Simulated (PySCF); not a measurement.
**SnH4: electronic structure in real space**

Aim: take SnH4 and measure its response to a uniform field, compute its lowest excited states, see where an electron leaves and enters, localise its valence orbitals and analyse its density (charges, bond critical points, surface potential).

Computed with PySCF 2.14.0. Level: levels as typed in each script, gas phase, geometry from GFN2-xTB.

### Step 1. Starting geometry

5 atoms, charge 0, spin multiplicity 1.

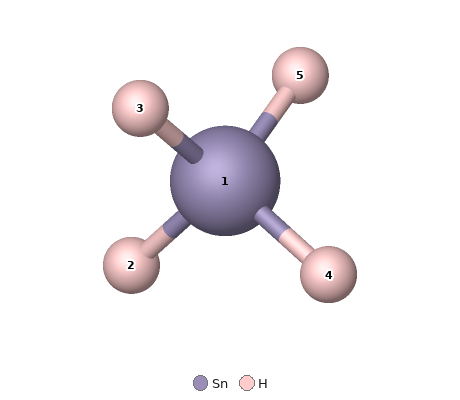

The geometry (tin purple, hydrogen pink); atoms are numbered from 1 in the order of the file.

Coordinates:

```xyz
5

Sn    0.0000    0.0000    0.0000
H    -0.9460   -1.2436   -0.4929
H    -0.9460    1.2436    0.4929
H     0.9462   -0.4930    1.2435
H     0.9462    0.4930   -1.2435
```

### Step 2. Response to an electric field (M06-2X/def2-svp)

Input file input.py:

```python
import numpy as np
from pyscf import gto, scf, dft
from pyscf.scf import atom_ks, atom_hf
from scipy.linalg import block_diag

def solve(mol, dm0=None, hcore=None):
    mf = (dft.UKS if mol.spin else dft.RKS)(mol, xc='m062x')
    mf.grids.level = 3
    mf = mf.density_fit(auxbasis='def2-universal-jkfit')
    mf.conv_tol, mf.max_cycle = 1e-8, 80
    if hcore is not None:
        mf.get_hcore = lambda *args: hcore
    mf.kernel(dm0)
    if not mf.converged:
        mf = mf.newton().run(mf.mo_coeff, mf.mo_occ, max_cycle=30)
    assert mf.converged, 'SCF not converged'
    return mf

mol = gto.M(atom='''
Sn    -0.00001     0.00000     0.00000
H     -0.94602    -1.24362    -0.49295
H     -0.94602     1.24363     0.49295
H      0.94620    -0.49301     1.24346
H      0.94620     0.49302    -1.24346
''', basis='def2-svp', ecp={'Sn': 'def2-svp'}, charge=0, spin=0, verbose=4)
field = np.array([-0.0, -0.0, -0.008])  # atomic units
mol.set_common_orig(mol.atom_charges() @ mol.atom_coords() / mol.atom_charges().sum())
mf = solve(mol)
out = dict(dm0=mf.make_rdm1(), d0=mf.dip_moment(unit='AU'), e0=mf.e_tot)
for name, sign in (('p', 1), ('m', -1)):
    h = mf.get_hcore() + sign * np.einsum('x,xij->ij', field, mol.intor('int1e_r'))
    mi = solve(mol, mf.make_rdm1(), h)
    out.update({'dm' + name: mi.make_rdm1(), 'd' + name: mi.dip_moment(unit='AU'), 'e' + name: mi.e_tot})
# spherically averaged free atoms, for the promolecule
atom_ks.AtomSphAverageRKS.init_guess_by_vsap = lambda self, mol=None: self.init_guess_by_minao(mol)  # core potentials
atm = atom_ks.get_atm_nrks(mol, xc='m062x')
pro = block_diag(*[(atm[a[0]][2] * atm[a[0]][3]) @ atm[a[0]][2].T for a in mol._atom])
np.savez('result.npz', pro=pro, **out)
```

Started as:

```sh
OMP_NUM_THREADS=1 python input.py
```

The log of the run:

```text
[ENV] PYSCF_TMPDIR <dir>
[ENV] PYSCF_MAX_MEMORY 1650
[INPUT] verbose = 4
[INPUT] num. atoms = 5
[INPUT] num. electrons = 26
[INPUT] charge = 0
[INPUT] spin (= nelec alpha-beta = 2S) = 0
[INPUT] symmetry False subgroup None
[INPUT] Mole.unit = angstrom
[INPUT] Symbol           X                Y                Z      unit          X                Y                Z       unit  Magmom
[INPUT]  1 Sn    -0.000010000000   0.000000000000   0.000000000000 AA   -0.000018897261   0.000000000000   0.000000000000 Bohr   0.0
[INPUT]  2 H     -0.946020000000  -1.243620000000  -0.492950000000 AA   -1.787718708361  -2.350101203032  -0.931540493104 Bohr   0.0
[INPUT]  3 H     -0.946020000000   1.243630000000   0.492950000000 AA   -1.787718708361   2.350120100293   0.931540493104 Bohr   0.0
[INPUT]  4 H      0.946200000000  -0.493010000000   1.243460000000 AA    1.788058859063  -0.931653876672   2.349798846852 Bohr   0.0
[INPUT]  5 H      0.946200000000   0.493020000000  -1.243460000000 AA    1.788058859063   0.931672773933  -2.349798846852 Bohr   0.0

nuclear repulsion = 29.6082245834535
number of shells = 22
number of NR pGTOs = 89
number of NR cGTOs = 46
basis = def2-svp
ecp = {'Sn': 'def2-svp'}

******** <class 'pyscf.df.df_jk.DFRKS'> ********
method = DFRKS
initial guess = minao
damping factor = 0
level_shift factor = 0
DIIS = <class 'pyscf.scf.diis.CDIIS'>
diis_start_cycle = 1
diis_space = 8
diis_damp = 0
SCF conv_tol = 1e-08
SCF conv_tol_grad = None
SCF max_cycles = 80
direct_scf = False
XC library pyscf.dft.libxc version 7.0.0
    S. Lehtola, C. Steigemann, M. J.T. Oliveira, and M. A.L. Marques.,  SoftwareX 7, 1–5 (2018)
XC functionals = m062x
    Y. Zhao and D. G. Truhlar.,  Theor. Chem. Acc. 120, 215 (2008)
    Y. Zhao and D. G. Truhlar.,  Theor. Chem. Acc. 120, 215 (2008)
radial grids:
    Treutler-Ahlrichs [JCP 102, 346 (1995); DOI:10.1063/1.469408] (M4) radial grids

becke partition: Becke, JCP 88, 2547 (1988); DOI:10.1063/1.454033
pruning grids: <function nwchem_prune at 0x75140fd8f600>
grids dens level: 3
symmetrized grids: False
atomic radii adjust function: <function treutler_atomic_radii_adjust at 0x75140fd8fba0>
small_rho_cutoff = 0
Set gradient conv threshold to 0.0001
Initial guess from minao.
tot grids = 61192
******** <class 'pyscf.df.df.DF'> ********
auxbasis = def2-universal-jkfit
init E= -193.558323348888
  HOMO = -0.939837541031438  LUMO = -0.467801819028419  gap/eV = 12.84475
cycle= 1 E= -215.731805086837  delta_E= -22.2  |g|=    2  |ddm|= 6.25
  HOMO = -0.234140253993571  LUMO = 0.135436082488354  gap/eV = 10.05668
cycle= 2 E= -216.234021666601  delta_E= -0.502  |g|= 1.42  |ddm|= 4.08
  HOMO = -0.367602880813048  LUMO = 0.0729842330037576  gap/eV = 11.98899
cycle= 3 E= -216.563112843616  delta_E= -0.329  |g|= 0.045  |ddm|= 1.22
  HOMO = -0.3798620945826  LUMO = 0.0699923154643536  gap/eV = 12.24116
cycle= 4 E= -216.563506605428  delta_E= -0.000394  |g|= 0.00783  |ddm|= 0.0623
  HOMO = -0.379799507764273  LUMO = 0.0696424912845297  gap/eV = 12.22994
cycle= 5 E= -216.563521122762  delta_E= -1.45e-05  |g|= 0.000475  |ddm|= 0.0142
  HOMO = -0.379738848643421  LUMO = 0.0696599662177847  gap/eV = 12.22876
cycle= 6 E= -216.563521215793  delta_E= -9.3e-08  |g|= 6.3e-05  |ddm|= 0.00116
  HOMO = -0.37976215223685  LUMO = 0.0696492470902049  gap/eV = 12.22911
cycle= 7 E= -216.563521217522  delta_E= -1.73e-09  |g|= 4.57e-06  |ddm|= 0.000186
  HOMO = -0.3797593721362  LUMO = 0.0696509601060991  gap/eV = 12.22908
Extra cycle  E= -216.563521217535  delta_E= -1.34e-11  |g|= 1.63e-06  |ddm|= 1.79e-05
converged SCF energy = -216.563521217535
Dipole moment(X, Y, Z, A.U.): -0.00020, -0.00001, -0.00000

******** <class 'pyscf.df.df_jk.DFRKS'> ********
method = DFRKS
initial guess = minao
damping factor = 0
level_shift factor = 0
DIIS = <class 'pyscf.scf.diis.CDIIS'>
diis_start_cycle = 1
diis_space = 8
diis_damp = 0
SCF conv_tol = 1e-08
SCF conv_tol_grad = None
SCF max_cycles = 80
direct_scf = False
XC library pyscf.dft.libxc version 7.0.0
    S. Lehtola, C. Steigemann, M. J.T. Oliveira, and M. A.L. Marques.,  SoftwareX 7, 1–5 (2018)
XC functionals = m062x
    Y. Zhao and D. G. Truhlar.,  Theor. Chem. Acc. 120, 215 (2008)
    Y. Zhao and D. G. Truhlar.,  Theor. Chem. Acc. 120, 215 (2008)
radial grids:
    Treutler-Ahlrichs [JCP 102, 346 (1995); DOI:10.1063/1.469408] (M4) radial grids

becke partition: Becke, JCP 88, 2547 (1988); DOI:10.1063/1.454033
pruning grids: <function nwchem_prune at 0x75140fd8f600>
grids dens level: 3
symmetrized grids: False
atomic radii adjust function: <function treutler_atomic_radii_adjust at 0x75140fd8fba0>
small_rho_cutoff = 0
Overwritten attributes  get_hcore  of <class 'pyscf.df.df_jk.DFRKS'>
Set gradient conv threshold to 0.0001
tot grids = 61192
******** <class 'pyscf.df.df.DF'> ********
auxbasis = def2-universal-jkfit
init E= -216.563521217536
  HOMO = -0.36997205362534  LUMO = 0.0622787423043309  gap/eV = 11.76214
cycle= 1 E= -216.564516426649  delta_E= -0.000995  |g|= 0.0141  |ddm|= 0.126
  HOMO = -0.376209882076032  LUMO = 0.0641712619836452  gap/eV = 11.98338
cycle= 2 E= -216.564591355712  delta_E= -7.49e-05  |g|= 0.00485  |ddm|= 0.023
  HOMO = -0.374741479584777  LUMO = 0.0637860619998994  gap/eV = 11.93294
cycle= 3 E= -216.564601375958  delta_E= -1e-05  |g|= 0.00043  |ddm|= 0.00687
  HOMO = -0.374853595821417  LUMO = 0.0638105208987612  gap/eV = 11.93666
cycle= 4 E= -216.564601497501  delta_E= -1.22e-07  |g|= 3.61e-05  |ddm|= 0.00144
  HOMO = -0.374853179589961  LUMO = 0.0638087105411896  gap/eV = 11.93660
cycle= 5 E= -216.564601497964  delta_E= -4.63e-10  |g|= 1.18e-05  |ddm|= 7.97e-05
  HOMO = -0.37485032313243  LUMO = 0.0638094391490414  gap/eV = 11.93654
Extra cycle  E= -216.564601497995  delta_E= -3.18e-11  |g|= 5.71e-06  |ddm|= 2.45e-05
converged SCF energy = -216.564601497995
Dipole moment(X, Y, Z, A.U.): -0.00017,  0.00002, -0.27012

******** <class 'pyscf.df.df_jk.DFRKS'> ********
method = DFRKS
initial guess = minao
damping factor = 0
level_shift factor = 0
DIIS = <class 'pyscf.scf.diis.CDIIS'>
diis_start_cycle = 1
diis_space = 8
diis_damp = 0
SCF conv_tol = 1e-08
SCF conv_tol_grad = None
SCF max_cycles = 80
direct_scf = False
XC library pyscf.dft.libxc version 7.0.0
    S. Lehtola, C. Steigemann, M. J.T. Oliveira, and M. A.L. Marques.,  SoftwareX 7, 1–5 (2018)
XC functionals = m062x
    Y. Zhao and D. G. Truhlar.,  Theor. Chem. Acc. 120, 215 (2008)
    Y. Zhao and D. G. Truhlar.,  Theor. Chem. Acc. 120, 215 (2008)
radial grids:
    Treutler-Ahlrichs [JCP 102, 346 (1995); DOI:10.1063/1.469408] (M4) radial grids

becke partition: Becke, JCP 88, 2547 (1988); DOI:10.1063/1.454033
pruning grids: <function nwchem_prune at 0x75140fd8f600>
grids dens level: 3
symmetrized grids: False
atomic radii adjust function: <function treutler_atomic_radii_adjust at 0x75140fd8fba0>
small_rho_cutoff = 0
Set gradient conv threshold to 0.0001
tot grids = 61192
******** <class 'pyscf.df.df.DF'> ********
auxbasis = def2-universal-jkfit
init E= -216.563521217534
  HOMO = -0.369972143152606  LUMO = 0.0622789785681741  gap/eV = 11.76215
cycle= 1 E= -216.564516426612  delta_E= -0.000995  |g|= 0.0141  |ddm|= 0.126
  HOMO = -0.376209911248721  LUMO = 0.0641714280323489  gap/eV = 11.98339
cycle= 2 E= -216.564591355663  delta_E= -7.49e-05  |g|= 0.00485  |ddm|= 0.023
  HOMO = -0.374741521110432  LUMO = 0.0637862433236658  gap/eV = 11.93295
cycle= 3 E= -216.564601375907  delta_E= -1e-05  |g|= 0.00043  |ddm|= 0.00687
  HOMO = -0.374853637085818  LUMO = 0.0638107009785904  gap/eV = 11.93666
cycle= 4 E= -216.564601497449  delta_E= -1.22e-07  |g|= 3.61e-05  |ddm|= 0.00144
  HOMO = -0.374853220435738  LUMO = 0.06380889059455  gap/eV = 11.93660
cycle= 5 E= -216.564601497912  delta_E= -4.63e-10  |g|= 1.18e-05  |ddm|= 7.97e-05
  HOMO = -0.374850364113816  LUMO = 0.0638096192174606  gap/eV = 11.93655
Extra cycle  E= -216.564601497943  delta_E= -3.1e-11  |g|= 5.71e-06  |ddm|= 2.45e-05
converged SCF energy = -216.564601497943
Dipole moment(X, Y, Z, A.U.): -0.00017, -0.00004,  0.27012
Spherically averaged atomic KS for {'Sn', 'H'}

******** <class 'pyscf.scf.atom_ks.AtomSphAverageRKS'> ********
method = AtomSphAverageRKS
initial guess = vsap
damping factor = 0
level_shift factor = 0
diis_start_cycle = 1
diis_space = 12
SCF conv_tol = 1e-09
SCF conv_tol_grad = None
SCF max_cycles = 50
direct_scf = True
direct_scf_tol = 1e-13
XC library pyscf.dft.libxc version 7.0.0
    S. Lehtola, C. Steigemann, M. J.T. Oliveira, and M. A.L. Marques.,  SoftwareX 7, 1–5 (2018)
XC functionals = m062x
    Y. Zhao and D. G. Truhlar.,  Theor. Chem. Acc. 120, 215 (2008)
    Y. Zhao and D. G. Truhlar.,  Theor. Chem. Acc. 120, 215 (2008)
radial grids:
    Treutler-Ahlrichs [JCP 102, 346 (1995); DOI:10.1063/1.469408] (M4) radial grids

becke partition: Becke, JCP 88, 2547 (1988); DOI:10.1063/1.454033
pruning grids: <function nwchem_prune at 0x75140fd8f600>
grids dens level: 3
symmetrized grids: False
atomic radii adjust function: <function treutler_atomic_radii_adjust at 0x75140fd8fba0>
User specified grid scheme (100, 434)
small_rho_cutoff = 0
Set gradient conv threshold to 3.16228e-05
tot grids = 22968
init E= -161.918066000381
cycle= 1 E= -183.937287564967  delta_E=  -22  |g|=    0  |ddm|= 5.99
cycle= 2 E= -184.330360101603  delta_E= -0.393  |g|=    0  |ddm|= 3.87
cycle= 3 E= -184.435170660519  delta_E= -0.105  |g|=    0  |ddm|= 1.55
cycle= 4 E= -184.456941751814  delta_E= -0.0218  |g|=    0  |ddm|= 0.823
cycle= 5 E= -184.462022717819  delta_E= -0.00508  |g|=    0  |ddm|= 0.383
cycle= 6 E= -184.463184013677  delta_E= -0.00116  |g|=    0  |ddm|= 0.185
cycle= 7 E= -184.463457340473  delta_E= -0.000273  |g|=    0  |ddm|= 0.0912
cycle= 8 E= -184.463521108622  delta_E= -6.38e-05  |g|=    0  |ddm|= 0.0435
cycle= 9 E= -184.463536073448  delta_E= -1.5e-05  |g|=    0  |ddm|= 0.0213
cycle= 10 E= -184.463539577082  delta_E= -3.5e-06  |g|=    0  |ddm|= 0.0102
cycle= 11 E= -184.463540398422  delta_E= -8.21e-07  |g|=    0  |ddm|= 0.00498
cycle= 12 E= -184.463540590854  delta_E= -1.92e-07  |g|=    0  |ddm|= 0.0024
cycle= 13 E= -184.463540635951  delta_E= -4.51e-08  |g|=    0  |ddm|= 0.00117
cycle= 14 E= -184.463540646519  delta_E= -1.06e-08  |g|=    0  |ddm|= 0.000564
cycle= 15 E= -184.463540648996  delta_E= -2.48e-09  |g|=    0  |ddm|= 0.000273
cycle= 16 E= -184.463540649738  delta_E= -7.42e-10  |g|=    0  |ddm|= 7.63e-05
Extra cycle  E= -184.46354064975  delta_E= -1.18e-11  |g|=    0  |ddm|= 1.88e-05
Atomic HF for atom  Sn  converged. SCF energy = -184.46354064975

******** <class 'pyscf.scf.atom_ks.AtomSphAverageRKS'> ********
method = AtomSphAverageRKS
initial guess = vsap
damping factor = 0
level_shift factor = 0
diis_start_cycle = 1
diis_space = 12
SCF conv_tol = 1e-09
SCF conv_tol_grad = None
SCF max_cycles = 50
direct_scf = True
direct_scf_tol = 1e-13
XC library pyscf.dft.libxc version 7.0.0
    S. Lehtola, C. Steigemann, M. J.T. Oliveira, and M. A.L. Marques.,  SoftwareX 7, 1–5 (2018)
XC functionals = m062x
    Y. Zhao and D. G. Truhlar.,  Theor. Chem. Acc. 120, 215 (2008)
    Y. Zhao and D. G. Truhlar.,  Theor. Chem. Acc. 120, 215 (2008)
radial grids:
    Treutler-Ahlrichs [JCP 102, 346 (1995); DOI:10.1063/1.469408] (M4) radial grids

becke partition: Becke, JCP 88, 2547 (1988); DOI:10.1063/1.454033
pruning grids: <function nwchem_prune at 0x75140fd8f600>
grids dens level: 3
symmetrized grids: False
atomic radii adjust function: <function treutler_atomic_radii_adjust at 0x75140fd8fba0>
User specified grid scheme (100, 434)
small_rho_cutoff = 0
Set gradient conv threshold to 3.16228e-05
tot grids = 26240
init E= 29.21151361888
cycle= 1 E= 29.1946455897532  delta_E= -0.0169  |g|=    0  |ddm|= 0.298
cycle= 2 E= 29.1946230648827  delta_E= -2.25e-05  |g|=    0  |ddm|= 0.0114
cycle= 3 E= 29.194622911395  delta_E= -1.53e-07  |g|=    0  |ddm|= 0.000939
cycle= 4 E= 29.1946229104127  delta_E= -9.82e-10  |g|=    0  |ddm|= 7.51e-05
Extra cycle  E= 29.1946229104064  delta_E= -6.32e-12  |g|=    0  |ddm|= 6.02e-06
Atomic HF for atom  H  converged. SCF energy = 29.1946229104064
```

It took 9.4 s on 1 thread of Intel Xeon Platinum 8259CL at 2.50GHz (Skylake/Cascade Lake), shared host; peak memory 0.26 GiB.

The free atoms at the end serve only for the promolecule density; their printed energies are not used.

### Step 3. Post-processing

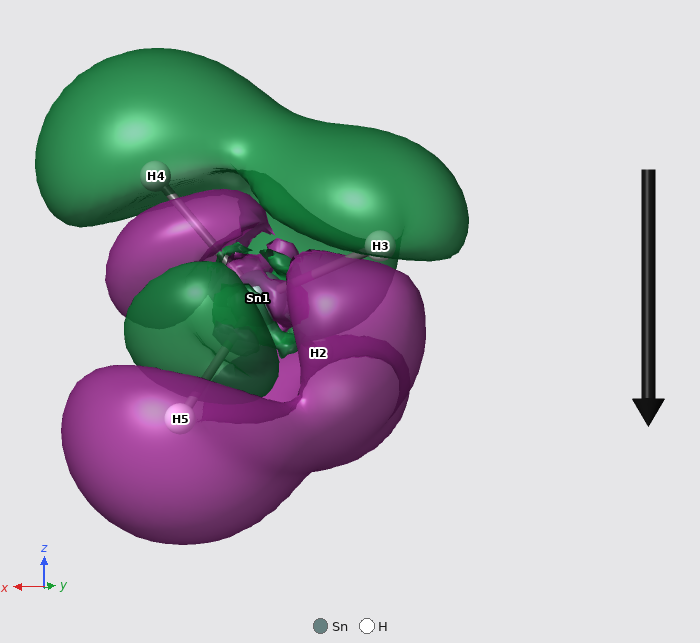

Change of the electron density in a uniform field of 0.41 V/Å along −z (arrow), surfaces at ±0.0015 e/Å³ (green: gain, purple: loss).

*What dipole is induced, and what polarisability does it imply?*

The induced dipole is 0.69 D (along the field); α along this axis, from the fields in both directions, is 34 bohr³ (5.0 Å³).

*Which atoms gain and lose the most charge?*

Electrons gather most on H4 (Hirshfeld charge changes by −0.020 e) and leave H5 most (+0.020 e); 0.067 electrons are displaced in all.

(Continued in part 2 of 4.)
